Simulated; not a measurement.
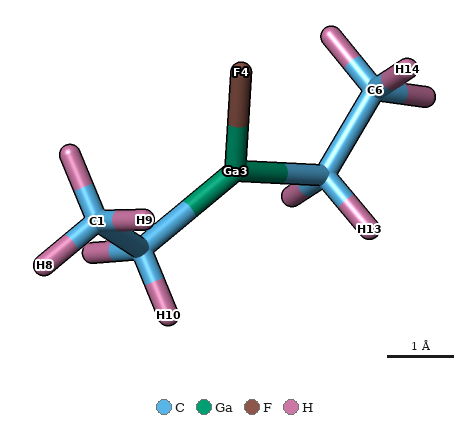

**Figure 1.** The structure as given in the input (stick view, seen at a tilt; atoms are numbered from 1 in the order of the input). Sticks mark near contacts.

# Single-point calculation of C4H10FGa

- system: C4H10FGa, SMILES C[CH2][Ga]([F])[CH2]C
- method: RKS PBE0-D4/def2-TZVPP

The geometry comes from this level: PBE0-D4/def2-TZVP.

**The input**
```yaml
crystal:
  periodic: [false, false, false]
  atoms:
    - {symbol: C, position_ang: [-1.300378, 2.140426, -1.567080]}
    - {symbol: C, position_ang: [-1.538207, 1.036985, -0.542410]}
    - {symbol: Ga, position_ang: [0.071459, 0.019951, -0.050193]}
    - {symbol: F, position_ang: [1.466388, 0.419384, -1.078627]}
    - {symbol: C, position_ang: [0.506113, -1.332627, 1.309602]}
    - {symbol: C, position_ang: [1.876660, -1.979295, 1.142670]}
    - {symbol: H, position_ang: [-0.864041, 1.747353, -2.487264]}
    - {symbol: H, position_ang: [-2.232698, 2.648919, -1.830154]}
    - {symbol: H, position_ang: [-0.608057, 2.896828, -1.191250]}
    - {symbol: H, position_ang: [-1.976867, 1.438891, 0.377472]}
    - {symbol: H, position_ang: [-2.270834, 0.311165, -0.914984]}
    - {symbol: H, position_ang: [-0.290109, -2.085018, 1.303081]}
    - {symbol: H, position_ang: [0.425054, -0.839084, 2.285444]}
    - {symbol: H, position_ang: [2.675543, -1.235374, 1.148519]}
    - {symbol: H, position_ang: [2.080856, -2.695160, 1.944429]}
    - {symbol: H, position_ang: [1.956222, -2.515841, 0.194744]}
basis:
  gaussian: {orbitals: def2-TZVPP}
hamiltonian: {xc: pbe0, dispersion: d4}
output: {orbitals: {seedname: orbitals}}
```

Machine: 4 threads of Arm Neoverse V2, 23 GiB of memory available, shared host.

Launched with:
```bash
dft run in.yaml --threads 4 --pin off --events-out ev --progress --plain --max-ram 11315MiB
```

**Output**
```
Functional definition: PBE0
  name "PBE0"
  cite "Adamo & Barone, J. Chem. Phys. 110, 6158 (1999) doi:10.1063/1.478522"
  cite "Perdew, Burke & Ernzerhof, Phys. Rev. Lett. 77, 3865 (1996) doi:10.1103/PhysRevLett.77.3865"
  parent pbe
  parameter a = 0.25
  parameter kappa = 0.804
  parameter beta = 0.06672455060314922
  exchange = (1 - a)*pbe_x(kappa = kappa, mu = beta*pi^2/3) + a*exact_x
  correlation = pbe_c(beta = beta)
1879 factors; their error is unknown
mean field evaluation 1: about -59378.8240 eV, gradient 9.0e1 eV
mean field evaluation 2: about -59366.9689 eV, gradient 1.2e2 eV
mean field evaluation 4: about -59395.4465 eV, gradient 6.5e0 eV
mean field evaluation 8: about -59395.6940 eV, gradient 5.9e-1 eV
mean field evaluation 16: about -59395.6945 eV, gradient 4.3e-5 eV
mean field -59395.69446664 eV, -2182.7515118012 hartree, gradient 4.3e-5 eV, S^2 0.000000; 0 other end points of the search recorded, 0 dependent functions left out
reference -59395.69450672 eV, -2182.7515132742 hartree; 37, 37 occupied and 306, 306 virtual orbitals, 1879 factors
Total energy: -59395.95953253 eV, -2182.7612527932 hartree
```

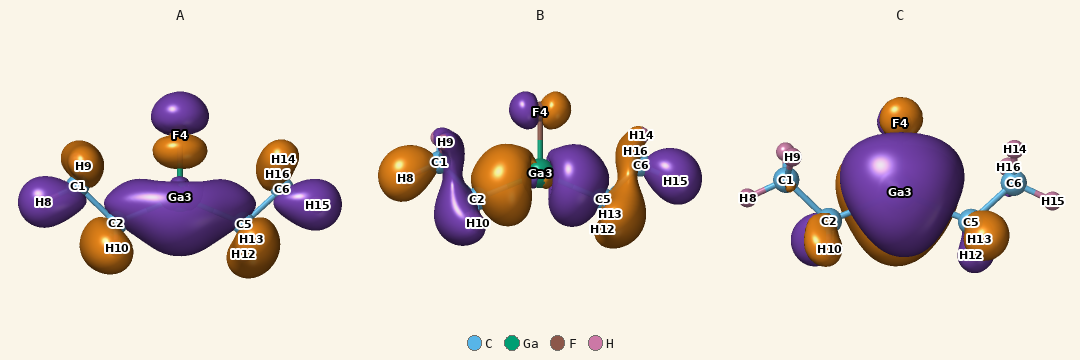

**Figure 2.** Three frontier orbitals at ±0.08 Å⁻³ᐟ² (orange and purple are the two phases). A is the HOMO−1 (−8.90 eV). Its weight (Hirshfeld) is mainly on Ga3 (20 %), F4 (20 %), C2 (15 %) and C5 (15 %). B is the HOMO (−7.36 eV). By Hirshfeld shares it lies mainly on C2 (25 %), C5 (25 %) and Ga3 (20 %). C is the LUMO (−0.57 eV). By Hirshfeld shares it lies mainly on Ga3 (70 %). The HOMO–LUMO gap is 6.79 eV between the orbital energies.

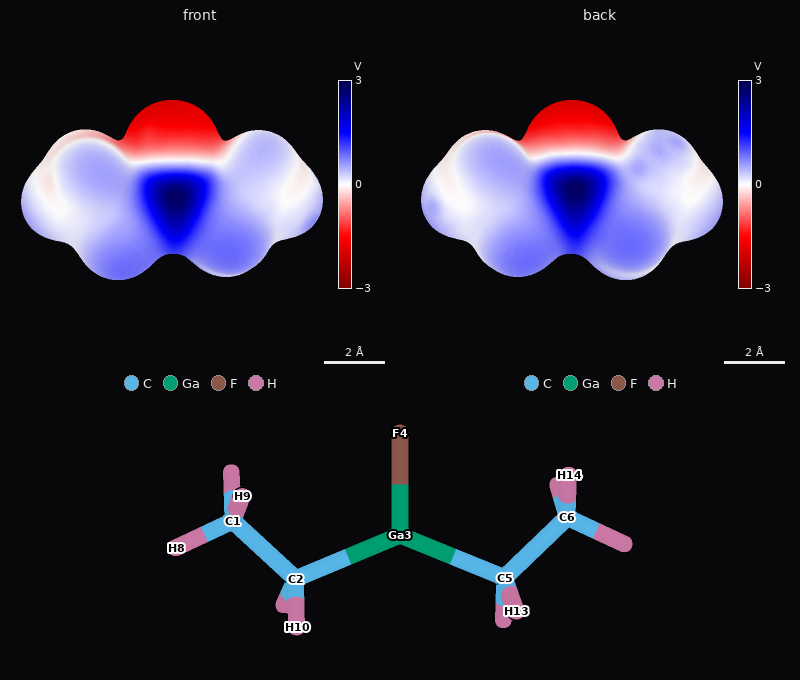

**Figure 3.** The molecular electrostatic potential painted on the density surface at 0.002 e/bohr³, seen at a tilt and from behind; the colour scale runs from red (negative) to blue (positive). The bare structure is drawn below in the same view.

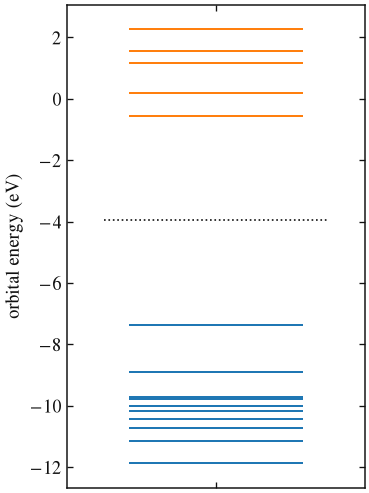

**Figure 4.** Orbital energies near the frontier; the dotted line parts filled from empty levels, and levels within 0.02 eV of each other stand side by side. Highest filled −7.36 eV, lowest empty −0.57 eV, 6.79 eV apart.

**Key numbers**

- outcome: converged
- total energy: −59395.9595 eV
- mean-field energy: −59395.6945 eV
- dispersion energy: −0.2650 eV
- SCF solution under orbital rotations: stable
- HOMO: −7.36 eV
- LUMO: −0.57 eV
- wall time: 7.5 s (CPU time 27 s)
- peak memory: 1.2 GiB
